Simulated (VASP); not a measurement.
# AlRu: pressure against volume scale, fitted and tested on a withheld row

System: AlRu, 1 Al and 1 Ru in the cell, space group Pm-3m. From the study “AlRu: structure and properties in VASP”.

Method: AM05; plane waves and PAW (Al, Ru_pv); AM05; plane waves and PAW (Al, Ru_pv) (VASP 6.6.1). Settings shared by all rows: PAW datasets (Al, Ru_pv), PAW release PBE 64, 8×8×8 k-mesh, ENCUT 400 eV, ISMEAR 1, SIGMA 0.2 eV. Spin-orbit coupling is left out; it would split some degenerate bands. The k-sampling is coarse for a metal, so the Fermi level, pressures and the shape of the cell carry errors. With an odd electron count and no spin the cell is a metal by construction. No search among competing phases was made, and a listed structure need not be the one stable at ambient conditions. All values are for a static lattice at zero temperature.

The table, with one value held back:

| volume scale | pressure (GPa) |
| --- | --- |
| 0.94 | 15.56 |
| 0.96 | ? |
| 0.98 | 4.59 |
| 1 | -0.08 |
| 1.02 | -4.26 |
| 1.04 | -8.02 |
| 1.06 | -11.43 |

**Question.** Choose a law, fit it, and give the withheld pressure (volume scale = 0.96).

**Law.** The bulk modulus is B = −dP/d ln V, and it changes with volume, so the pressure is fitted as a parabola in u = ln(V/1). In symbols, P = c0 + c1 u + c2 u², with pressure in GPa.

**Fit.** Least squares on 6 rows gives c0 = -0.068666, c1 = -222.543 and c2 = 481.955.

| volume scale | u | computed | fit | computed − fit |
| --- | --- | --- | --- | --- |
| 0.94 | -0.061875 | 15.56 | 15.546 | 0.014 |
| 0.98 | -0.020203 | 4.59 | 4.624 | -0.034 |
| 1 | 0 | -0.08 | -0.069 | -0.011 |
| 1.02 | 0.019803 | -4.26 | -4.287 | 0.027 |
| 1.04 | 0.039221 | -8.02 | -8.056 | 0.036 |
| 1.06 | 0.058269 | -11.43 | -11.400 | -0.030 |

At V = 1, where u = 0, the slope gives B = −dP/d ln V = 223 GPa. The fit crosses zero pressure at u = -3.1e-4, V = 0.9997.

**Prediction.** At volume scale = 0.96, u = -0.040822, so the law predicts 9.819 GPa. The computed value is 9.77 GPa, 0.049 below the prediction (0.5 % of it). The row lies between fitted rows, so this is an interpolation. The miss is 1.8 times the rms residual of the fit, 0.027.

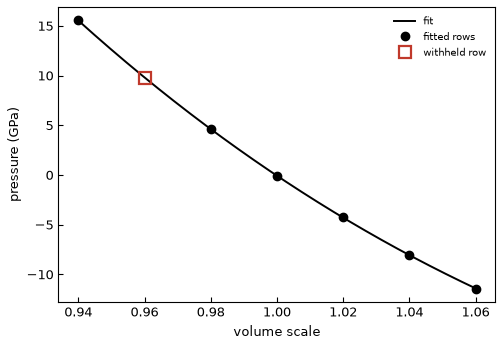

The rows, the fitted law and the withheld row.

Measured cost of this study's runs, whether or not they are used above (VASP, SCF, AM05, AlRu, 2 atoms, k-mesh 8×8×8, cutoff 400 eV): 7 runs, 12 to 14 s each, on 2 MPI ranks of AMD EPYC 7R43 (Zen 3), shared host.

[Hosts, paths, dates, database ids (printed as entryN), source tags and the programs' standing remarks are cut or masked in the printed files.]

[A measured line is paired with the nearest computed mode of its activity, which favours agreement.]

[In band tables of VASP the shares of atoms and orbitals are scaled to a sum of 1 inside the atoms' spheres.]
